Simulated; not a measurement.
# Angle-resolved view of bilayer Zr2HBr2, part 2 of 3

Aim: the bands that angle-resolved photoemission would see on bilayer Zr2HBr2, and the vacuum level.

DFT, PBE, plane-wave PAW, default files, scalar-relativistic.

So far, work function, upper face (eV): step 3 (relaxing the atoms) 3.78.

**4. Bands by layer**

This is the main run. States are solved along the surface zone's path and weighed by where they lie along the normal, since photoemission sees the top layers.

The input, input.yaml:

```yaml
crystal:
  lattice:
    - [3.533494, 0.0, 0.0]
    - [0.0, 5.976166901, 0.0]
    - [0.0, 0.0, 31.4867556837]
  atoms:
    - { symbol: Br, position: [0.0, 0.4319765893, 0.7505933122] }
    - { symbol: Br, position: [0.5, 0.9319462978, 0.7489074132] }
    - { symbol: Zr, position: [0.0, 0.7633700697, 0.6908024296] }
    - { symbol: Zr, position: [0.5, 0.265256076, 0.6899790958] }
    - { symbol: H, position: [0.5, 0.6128034689, 0.6709735879] }
    - { symbol: H, position: [0.0, 0.8958295546, 0.6293858558] }
    - { symbol: Zr, position: [0.0, 0.2438105384, 0.6104898862] }
    - { symbol: Zr, position: [0.5, 0.7451100922, 0.609555846] }
    - { symbol: Br, position: [0.0, 0.5767317148, 0.551606213] }
    - { symbol: Br, position: [0.5, 0.0769879076, 0.5501318725] }
    - { symbol: Br, position: [0.5, 0.7324566404, 0.4498681275] }
    - { symbol: Br, position: [0.0, 0.2327128332, 0.448393787] }
    - { symbol: Zr, position: [0.5, 0.0643344558, 0.390444154] }
    - { symbol: Zr, position: [0.0, 0.5656340096, 0.3895101138] }
    - { symbol: H, position: [0.0, 0.9136149934, 0.3706141442] }
    - { symbol: H, position: [0.5, 0.1966410791, 0.3290264121] }
    - { symbol: Zr, position: [0.5, 0.544188472, 0.3100209042] }
    - { symbol: Zr, position: [0.0, 0.0460744783, 0.3091975704] }
    - { symbol: Br, position: [0.5, 0.8774982502, 0.2510925868] }
    - { symbol: Br, position: [0.0, 0.3774679587, 0.2494066878] }
kpoints:
  mp_grid: { grid: [10, 6, 1] }
scf:
  occupations: { method: fermi_dirac, width: 0.05 }
  n_extra_bands: 21
hamiltonian:
  xc: pbe
  pseudopotentials: { kind: paw }
output:
  forces: true
  write_potential: true
  volumetric_format: []
  dos:
    projected:
      site_lists:
        layer_1: [1, 0]
        layer_2: [3, 2]
        layer_3: [4]
        middle: [8, 9, 10, 11]
        other_layers: [5, 6, 7, 12, 13, 14, 15, 16, 17, 18, 19]
    de: 0.05
    e_range: [-30, 12]
    method: { smearing: { sigma: 0.15, scheme: gaussian } }
  eigenstates:
    kpoints:
      - [0.5, 0.0, 0.0]
      - [0.45833333, 0.0, 0.0]
      - [0.41666667, 0.0, 0.0]
      - [0.375, 0.0, 0.0]
      - [0.33333333, 0.0, 0.0]
      - [0.29166667, 0.0, 0.0]
      # [... 28 more points ...]
      - [0.5, 0.16666667, 0.0]
      - [0.5, 0.08333333, 0.0]
    e_range: [-8.0, 4.0]
    unfold:
      supercell_matrix: [[1, 0, 0], [0, 1, 0], [0, 0, 1]]
      layers:
        axis: 3
        edges: [0.122369, 0.34982, 0.399585, 0.600415, 0.650178, 0.877629]
```

Command:

```
dft run input.yaml --threads 8 --pin off --max-ram 20480MiB --backend cpu --events-out ev --progress --plain --runs-dir out
```

Numbers of over 12 decimals in the logs are rounded to 6 here.

The program printed:

```text
[...]
Crystal: 20 atoms, lattice volume = 664.898 Å³
Basis set: ecut = 420 eV, 12973 PW (Γ), exchange–correlation on 48×80×432 points (8 copies of the dense FFT grid, shifted against one another)
Bands: 99, of which v1, the nominal top of the filled ones, is band 78 counted from 1 (77 counted from 0)
Symmetry: 4 space group operations
[...]
k-points: 24 of 60
[...]
SCF iter   1: F=—  HF=-55818.292805 eV  |F-HF|=—  |Δ(HF+E_count)|=         —  Δρ=4.29e-3  dr2=3.11e-1  ethr=1.77e-3  ⟨swp⟩=7.8  Hψ=10873  notcnv=0  defer=48
[...]
SCF iter   8: F=-55818.278496 eV  HF=-55818.278496 eV  |F-HF|=6.26e-9  |Δ(HF+E_count)|=   6.62e-8  Δρ=9.08e-7  dr2=6.24e-9  ethr=6.41e-11  ⟨swp⟩=10.1  Hψ=16384  notcnv=0
SCF 1 converged in 8 iterations: F = -55818.278496 eV  dr2 = 6.24e-9
[...]
SCF converged after 8 iterations
Free energy (F): -55818.278496 eV
[...]
Internal energy: -55818.222778 eV  (E = F + TS)
E sigma→0 (E₀):  -55818.250637 eV
Entropy (-TS):   -0.055717 eV (-2.786 meV/atom)
Fermi energy:    4.676706 eV
[...]
--- Forces (eV/Å), atoms counted from 1 ---
  atom   1  Br     0.00000000     0.00051278     0.10635659
  atom   2  Br     0.00000000    -0.00378452     0.11224124
  atom   3  Zr     0.00000000    -0.02594622     0.10356735
  atom   4  Zr     0.00000000     0.00374110     0.07890697
  atom   5  H      0.00000000     0.00088305     0.00691309
  atom   6  H      0.00000000    -0.00100476    -0.00342309
  atom   7  Zr     0.00000000    -0.00389655    -0.01430789
  atom   8  Zr     0.00000000     0.02594630    -0.03953882
  atom   9  Br     0.00000000     0.00327301    -0.01067228
  atom  10  Br     0.00000000    -0.00084426     0.00074726
  atom  11  Br     0.00000000     0.00084426    -0.00074726
  atom  12  Br     0.00000000    -0.00327301     0.01067228
  atom  13  Zr     0.00000000    -0.02594630     0.03953882
  atom  14  Zr     0.00000000     0.00389655     0.01430789
  atom  15  H      0.00000000     0.00100476     0.00342309
  atom  16  H      0.00000000    -0.00088305    -0.00691309
  atom  17  Zr     0.00000000    -0.00374110    -0.07890697
  atom  18  Zr     0.00000000     0.02594622    -0.10356735
  atom  19  Br     0.00000000     0.00378452    -0.11224124
  atom  20  Br     0.00000000    -0.00051278    -0.10635659
  max |Σ_I F_I| component: 1.39e-17 eV/Å
--- Band table (eV; the first three rows and the last of 24) ---
  k-point 0: bands = [... 74 lower, 4.5305, 4.5672, 5.0091, 5.0296, 5.2526, 5.2781, 5.3738, 5.3969, ... 17 higher]
  k-point 1: bands = [... 74 lower, 4.5939, 4.6306, 4.9634, 4.9785, 5.2249, 5.2486, 5.3402, 5.3683, ... 17 higher]
  k-point 2: bands = [... 74 lower, 4.5418, 4.5759, 4.8743, 4.9074, 5.0045, 5.0139, 5.3793, 5.3947, ... 17 higher]
  k-point 23: bands = [... 74 lower, 3.5338, 3.5586, 4.0886, 4.0890, 4.1003, 4.1018, 6.7966, 6.8086, ... 17 higher]
```

Elapsed: 15 s, on 8 threads of AMD EPYC 9B45 (Zen 5), shared host; peak memory 3.9 GiB; 1.9 min of CPU time.

This step gave:

```yaml
free_energy: -55818.2785 eV
energy_at_zero_smearing: -55818.2506 eV
smearing_term_ts: 0.05572 eV
fermi_energy: 4.677 eV
zero_of_energy: Fermi level
share_of_occupied_states_in_no_projected_shell: 0.0069 of the occupied states in the window
dos_at_the_fermi_level: 6.709 states/eV/cell
work_function_upper_face: 3.795 eV
work_function_lower_face: 3.795 eV
```

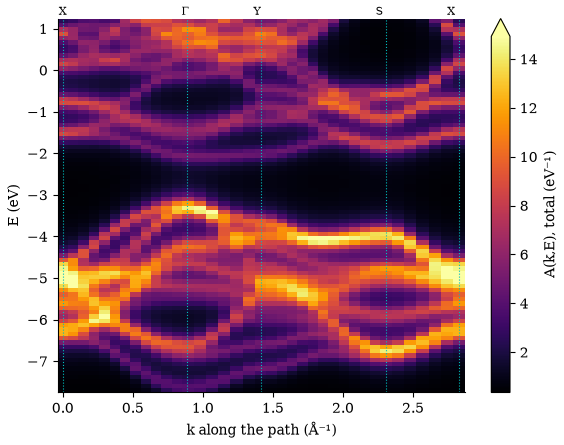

A(k,E), total over k along the path and E. Zero: Fermi level.

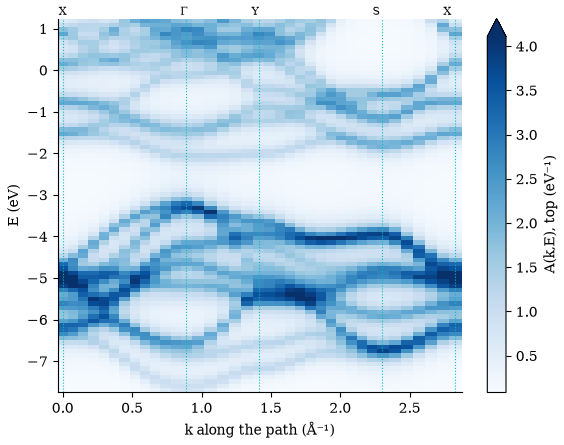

A(k,E), top over k along the path and E. Zero: Fermi level.

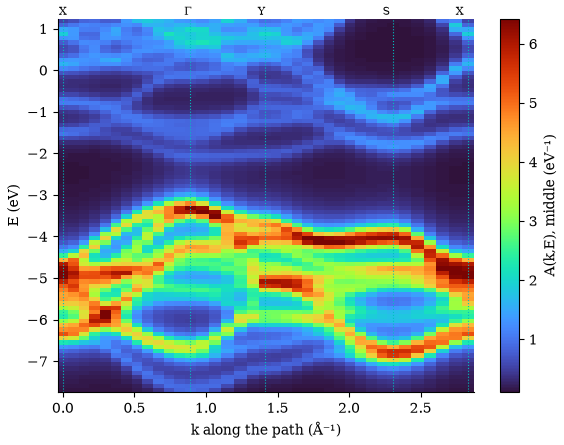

A(k,E), middle over k along the path and E. Zero: Fermi level.

Peaks of A(k,E) at the labelled points: for each region the eleven nearest the zero at most, each over 6 % of that point's highest, and the highest may be left out; weight and spread sum the levels within three half widths or 0.3 eV, so near peaks share levels. Peaks of the spectral function, the first 40 of 90 rows:

| point | weight on | E (eV) | A (1/eV) | weight near the peak | rms spread of levels (eV) |
| --- | --- | --- | --- | --- | --- |
| X | total | -6.32 | 12.46 | 8 | 0.111 |
| X | total | -6.2 | 12.46 | 8 | 0.111 |
| X | total | -5.6 | 11.61 | 8 | 0.197 |
| X | total | -4.94 | 18.64 | 15 | 0.202 |
| X | total | -1.5 | 9.046 | 4 | 0.006 |
| X | total | -0.76 | 9.24 | 4 | 0.004 |
| X | total | 0.16 | 8.509 | 4 | 0.048 |
| X | total | 0.9 | 9.105 | 4 | 0.019 |
| X | top | -6.18 | 3.388 | 1.95 | 0.103 |
| X | top | -5.62 | 2.843 | 2.043 | 0.217 |
| X | top | -4.96 | 5.409 | 4.007 | 0.187 |
| X | top | -1.5 | 2.259 | 0.999 | 0.006 |
| X | top | -0.76 | 2.309 | 0.999 | 0.003 |
| X | top | 0.16 | 2.125 | 0.999 | 0.048 |
| X | top | 0.9 | 2.274 | 0.998 | 0.018 |
| X | middle | -6.34 | 5.267 | 3.234 | 0.112 |
| X | middle | -5.46 | 4.627 | 3.783 | 0.21 |
| X | middle | -4.9 | 7.208 | 6.246 | 0.216 |
| X | middle | -1.5 | 1.013 | 0.428 | 0.006 |
| X | middle | -0.76 | 1.103 | 0.457 | 0.005 |
| X | middle | 0.16 | 1.59 | 0.748 | 0.048 |
| X | middle | 0.9 | 1.915 | 0.847 | 0.02 |
| Γ | total | -4.24 | 10.34 | 7 | 0.19 |
| Γ | total | -3.32 | 14.38 | 8 | 0.079 |
| Γ | total | -2.08 | 5.114 | 3 | 0.206 |
| Γ | total | -1.46 | 6.13 | 4 | 0.151 |
| Γ | total | -0.12 | 5.397 | 2 | 0.018 |
| Γ | total | 0.66 | 10.28 | 10 | 0.246 |
| Γ | total | 0.98 | 11.31 | 10 | 0.27 |
| Γ | top | -4.22 | 2.509 | 1.86 | 0.212 |
| Γ | top | -3.3 | 3.658 | 2 | 0.069 |
| Γ | top | -2.06 | 1.268 | 0.667 | 0.192 |
| Γ | top | -1.46 | 1.801 | 1.012 | 0.12 |
| Γ | top | -0.12 | 1.339 | 0.496 | 0.018 |
| Γ | top | 0.66 | 2.557 | 2.489 | 0.245 |
| Γ | top | 0.98 | 2.823 | 2.497 | 0.27 |
| Γ | middle | -3.34 | 6.539 | 3.679 | 0.08 |
| Γ | middle | -2.08 | 0.862 | 0.495 | 0.216 |
| Γ | middle | -1.46 | 0.889 | 0.664 | 0.177 |
| Γ | middle | -1.24 | 0.878 | 0.664 | 0.177 |

The DOS has structure finer than the step of the table below, so its rows give means over 2.5 eV, whole bins alone (the curve runs from -29.8 to 1.93 eV). Peaks (eV: height): total -27.38: 77.3, -16.38: 23.7, -4.97: 25.7; Br 4p -6.38: 10.0, -4.97: 19.7, -4.08: 13.3; Zr 4d -4.97: 3.40, -1.68: 8.57, -0.88: 10.8, 1.43: 11.2; H 1s -27.77: 0.459, -6.67: 2.20, -5.78: 1.91, -4.78: 1.43; Zr 5s -16.88: 1.34, -6.78: 1.44, -5.17: 0.655, -1.27: 1.25.

* holds the states left over by the projection beside any projected weight of its own. DOS against E, zero at the Fermi level; means over each step; 7 of 8 lines; values in states/eV/cell:

| E (eV) | total | Br 4p | Zr 4d | H 1s | Zr 5s | Zr 5p* | Br 4s |
| --- | --- | --- | --- | --- | --- | --- | --- |
| -27.5 | 19.2 | 0.0858 | 0.0823 | 0.0766 | 0.0602 | 0 | 0.0312 |
| -25.0 | 0 | 0 | 0 | 0 | 0 | 0 | 0 |
| -22.5 | 0 | 0 | 0 | 0 | 0 | 0 | 0 |
| -20.0 | 0 | 0 | 0 | 0 | 0 | 0 | 0 |
| -17.5 | 5.92 | 0.0333 | 0.328 | 0.00174 | 0.342 | 0.0515 | 5.16 |
| -15.0 | 0.477 | 0.00146 | 0.0330 | 7.3e-5 | 0.00736 | 0.00322 | 0.432 |
| -12.5 | 0 | 0 | 0 | 0 | 0 | 0 | 0 |
| -10.0 | 0 | 0 | 0 | 0 | 0 | 0 | 0 |
| -7.5 | 4.31 | 2.17 | 0.687 | 0.767 | 0.562 | 0.0739 | 0.0524 |
| -5.0 | 16.2 | 12.2 | 2.27 | 0.949 | 0.356 | 0.241 | 0.162 |
| -2.5 | 4.87 | 1.87 | 2.51 | 0.0260 | 0.322 | 0.127 | 0.0139 |
| 0.0 | 9.43 | 0.699 | 7.96 | 0.0162 | 0.361 | 0.350 | 0.0404 |

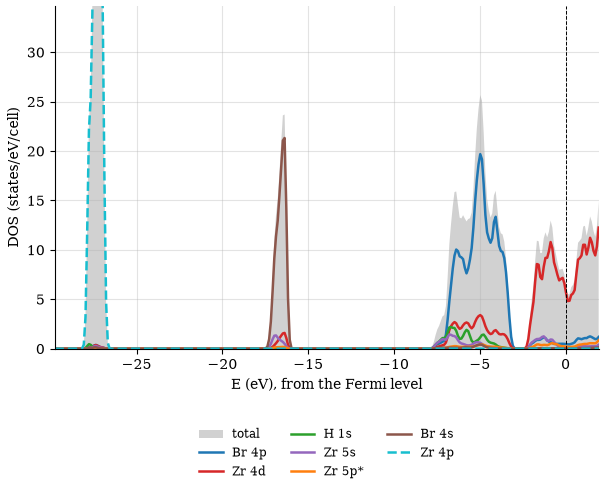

DOS against E. The peaks of deep states run off the scale.

Simulated valence spectra by photon energy, shown to 13 eV, since a deeper line would dwarf them at some energies; the 100 % can be that line's tail at the edge; this run's widths, added to any smearing of the DOS itself: Gaussian 0.3 eV, Lorentzian 0.2 eV. Intensity against binding energy, zero at the Fermi level; values in % of the maximum within 13 eV:

| binding energy (eV) | 21.2 eV | 150 eV | 1486.7 eV | 5950 eV | 8047.8 eV |
| --- | --- | --- | --- | --- | --- |
| 0 | 23.6 | 23.3 | 12.6 | 5.98 | 5.33 |
| 2 | 25.8 | 25.9 | 15.1 | 9.25 | 8.94 |
| 4 | 63.7 | 61.6 | 64.6 | 63.4 | 62.5 |
| 6 | 58.5 | 55.9 | 55.4 | 54.4 | 54.3 |
| 8 | 1.97 | 2.04 | 1.94 | 2.15 | 2.27 |
| 10 | 0.434 | 0.557 | 0.551 | 0.671 | 0.723 |
| 12 | - | 0.454 | 0.455 | 0.696 | 0.797 |

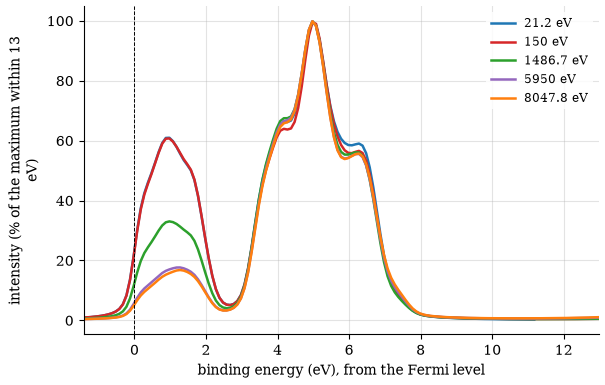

Intensity against binding energy.

Maxima picked by a test of local sharpness, so broad peaks and shoulders can be missing; peaks within 0.45 eV of a curve's cut are left out. Valence peaks, by row:

| photon energy (eV) | binding energy (eV) | height (% of the maximum within 13 eV) | main shell | its share (%) |
| --- | --- | --- | --- | --- |
| 21.2 | 6.25 | 59.03 | Br 4p | 70.31 |
| 21.2 | 5 | 100 | Br 4p | 78.58 |
| 21.2 | 0.95 | 61.13 | Zr 4d | 93.59 |
| 150 | 27.3 | 390.5 | Zr 4p | 99.11 |
| 150 | 16.5 | 135.9 | Br 4s | 94.11 |
| 150 | 6.3 | 56.58 | Br 4p | 69.5 |
| 150 | 5 | 100 | Br 4p | 77.03 |
| 150 | 0.95 | 60.88 | Zr 4d | 91.38 |
| 1487 | 27.3 | 684.6 | Zr 4p | 99.59 |
| 1487 | 16.5 | 120.9 | Br 4s | 96.07 |
| 1487 | 6.2 | 56.16 | Br 4p | 84.49 |
| 1487 | 5 | 100 | Br 4p | 87.67 |
| 1487 | 0.95 | 33.05 | Zr 4d | 82.36 |
| 5950 | 27.3 | 903.3 | Zr 4p | 99.61 |
| 5950 | 16.5 | 271.6 | Br 4s | 98.55 |
| 5950 | 6.25 | 55.65 | Br 4p | 87.43 |
| 5950 | 5 | 100 | Br 4p | 89.34 |
| 5950 | 1.25 | 17.7 | Zr 4d | 44.99 |
| 8048 | 27.3 | 936.7 | Zr 4p | 99.57 |
| 8048 | 16.5 | 337.6 | Br 4s | 98.74 |
| 8048 | 6.25 | 55.74 | Br 4p | 86.21 |
| 8048 | 5 | 100 | Br 4p | 88.14 |
| 8048 | 1.25 | 16.82 | Zr 4d | 36.06 |

The planar mean, electrostatic potential oscillates, so the rows of the table below give means over windows of 2.33 Å about each position, cut where the curve ends. Its maxima inside the range that stand out by 2 % of the span (Å: eV): 8.7: -3.93, 11.1: -0.110, 13.3: -4.00, 15.7: 3.12, 18.2: -4.00, 20.4: -0.110, 22.7: -3.93. Its minima: 7.9: -12.8, 9.8: -15.6, 12.2: -15.5, 14.1: -12.9, 17.3: -12.9, 19.2: -15.5, 21.7: -15.6, 23.6: -12.8.

From the Fermi level. Planar mean, electrostatic potential against z; means over each step:

| z (Å) | planar mean, electrostatic potential (eV) |
| --- | --- |
| 1.17 | 3.80 |
| 3.50 | 3.79 |
| 5.83 | 3.38 |
| 8.16 | -7.69 |
| 10.48 | -7.42 |
| 12.82 | -10.1 |
| 15.14 | -2.20 |
| 17.48 | -7.05 |
| 19.80 | -7.66 |
| 22.13 | -9.75 |
| 24.46 | -2.86 |
| 26.80 | 3.78 |
| 29.12 | 3.80 |

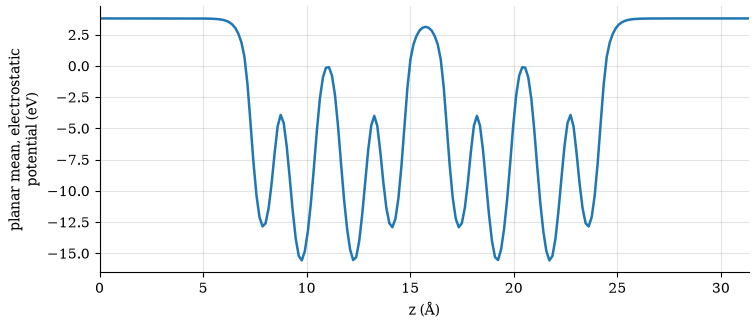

Planar mean, electrostatic potential, plotted against z.

The intensity has structure finer than the step of the table below, so its rows give means over 2 eV, whole bins alone (the curve runs from -29.8 to 1.43 eV). Peaks (eV: height): Br K-beta valence -5.0: 100.0; Br K-beta valence, E along x -4.6: 94.9; Br K-beta valence, E along y -4.5: 92.9; Br K-beta valence, E along z -5.1: 118; Br L3-N1 -16.6: 100.0.

Shapes are the site's partial DOS without matrix elements, which overweights lines from ligand s bands. The intensity by emission energy less the core level's binding energy, zero at the Fermi level; means over each step; values in % of the unpolarised maximum:

| emission energy less the core level's binding energy (eV) | Br K-beta valence | Br K-beta valence, E along x | Br K-beta valence, E along y | Br K-beta valence, E along z | Br L3-N1 | Zr L-beta2 |
| --- | --- | --- | --- | --- | --- | --- |
| -28 | 0.985 | 0.893 | 0.907 | 1.15 | 0.638 | 1.25 |
| -26 | 0.894 | 0.839 | 0.858 | 0.987 | 0.571 | 0.863 |
| -24 | 0.738 | 0.723 | 0.730 | 0.762 | 0.713 | 0.463 |
| -22 | 0.845 | 0.839 | 0.845 | 0.852 | 1.33 | 0.539 |
| -20 | 1.08 | 1.08 | 1.09 | 1.07 | 3.54 | 0.860 |
| -18 | 1.52 | 1.55 | 1.57 | 1.46 | 27.5 | 2.87 |
| -16 | 2.13 | 2.15 | 2.19 | 2.05 | 60.9 | 5.42 |
| -14 | 2.93 | 2.93 | 2.93 | 2.93 | 6.49 | 1.87 |
| -12 | 4.84 | 4.83 | 4.82 | 4.88 | 1.88 | 1.94 |
| -10 | 9.89 | 9.88 | 9.87 | 9.92 | 0.965 | 3.40 |
| -8 | 29.3 | 29.6 | 29.5 | 28.6 | 1.06 | 11.2 |
| -6 | 80.5 | 76.8 | 75.2 | 89.3 | 2.17 | 35.3 |
| -4 | 82.1 | 83.7 | 84.3 | 78.2 | 1.51 | 36.2 |
| -2 | 31.2 | 32.8 | 34.9 | 25.8 | 0.578 | 67.8 |
| 0 | 12.4 | 12.2 | 13.0 | 11.9 | 0.448 | 63.5 |

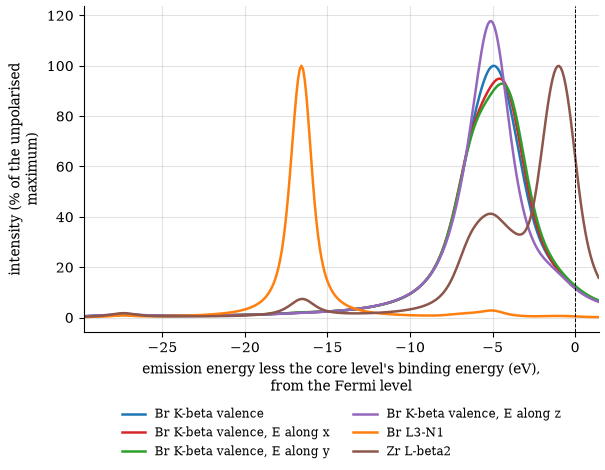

Intensity against emission energy less the core level's binding energy.

Window up to 1.9 eV. Shell moments, by row:

| element | shell | occupied states an atom | centre of occupied part (eV) | rms width of occupied part (eV) | centre up to the window's top (eV) | rms width up to the window's top (eV) |
| --- | --- | --- | --- | --- | --- | --- |
| Br | 4s | 1.836 | -16.16 | 2.526 | -16.01 | 3.014 |
| Br | 4p | 5.219 | -5.026 | 2.064 | -4.764 | 2.376 |
| Zr | 5s | 0.6028 | -7.275 | 6.415 | -6.586 | 6.577 |
| Zr | 4p | 5.894 | -27.33 | 0.253 | -27.33 | 0.253 |
| Zr | 5p* | 0.2158 | -4.32 | 4.231 | -2.446 | 4.353 |
| Zr | 4d | 3.156 | -3.14 | 4.013 | -1.367 | 3.75 |
| H | 1s | 1.142 | -6.803 | 4.497 | -6.71 | 4.553 |

The spectra weight each projected shell by its atomic cross section (Dirac–Hartree–Slater) and angular factor, for unpolarised light with the analyser at 60° from the beam. Broadening, on top of any smearing of the DOS itself: a Gaussian of 0.3 eV and a Lorentzian of 0.2 eV plus 0 times the binding energy (full widths), Fermi edge at 77 K. Each atom is damped by exp[−depth/(λ cos θ)], θ = 30° from the normal, λ from the universal curve. Curves are cut 10 eV under the photon energy, above any shell that the free atom's threshold puts out of reach, or at the lower edge of the window: 11.2 eV at 21.2 eV, 29.8 eV at 150 eV, 29.8 eV at 1486.7 eV, 29.8 eV at 5950 eV and 29.8 eV at 8047.8 eV. A star in tables and legends marks shells that hold the states left over by the projection (0.7 % of the filled ones), a stand-in for orbitals that the files don't project on. Dipole terms alone, which is rough above 3 keV; no background, satellites or final-state effects.

Share of each shell in the spectrum's area (%), by photon energy:

| shell | 21.2 eV | 150 eV | 1486.7 eV | 5950 eV | 8047.8 eV |
| --- | --- | --- | --- | --- | --- |
| Br 4s | 0.0 | 15.2 | 11.1 | 19.7 | 23.0 |
| Br 4p | 54.2 | 22.8 | 21.4 | 16.9 | 15.6 |
| Zr 4p | 0.0 | 41.8 | 59.3 | 60.2 | 58.5 |
| Zr 4d | 42.9 | 18.9 | 7.4 | 1.9 | 1.3 |
| H 1s | 2.8 | 0.4 | 0.0 | 0.0 | 0.0 |

Cross sections used, in Mb an electron:

| shell | 21.2 eV | 150 eV | 1486.7 eV | 5950 eV | 8047.8 eV |
| --- | --- | --- | --- | --- | --- |
| Br 4s | - | 0.046 | 0.0013 | 7.8e-5 | 3.9e-5 |
| Br 4p | 3.2 | 0.026 | 8.7e-4 | 2.4e-5 | 9.9e-6 |
| Zr 4p | - | 0.056 | 0.0024 | 8.2e-5 | 3.5e-5 |
| Zr 4d | 5.5 | 0.047 | 5.6e-4 | 4.9e-6 | 1.5e-6 |
| H 1s | 1.9 | 0.0055 | 3.0e-6 | 2.7e-8 | 9.6e-9 |

Regions along c: top from 20.5 to 27.6 Å, middle from 12.6 to 18.9 Å.

The largest force component on a free atom is 0.112 eV/Å. The relaxation held a dispersion term that this run leaves out, so the two needn't agree; the term doesn't enter the levels. At the Fermi level the DOS is 6.71 states/eV a cell, and on the broadened curves Zr 4d holds 88 % of the total there.

(Part 2 of 3 ends here.)

[Logs are printed without paths, hosts, clocks, repeated set-up lines and the standing remarks that a program may print on its own settings, such as how far it seeks lower states.]

[Hosts, paths, dates, database ids (printed as entryN), source tags and the programs' standing remarks are cut or masked in the printed files.]

[Maps of the electrostatic potential energy from the program leave out the sawtooth potential of an applied field or a dipole correction, so their vacuum need not be flat; work functions include it.]
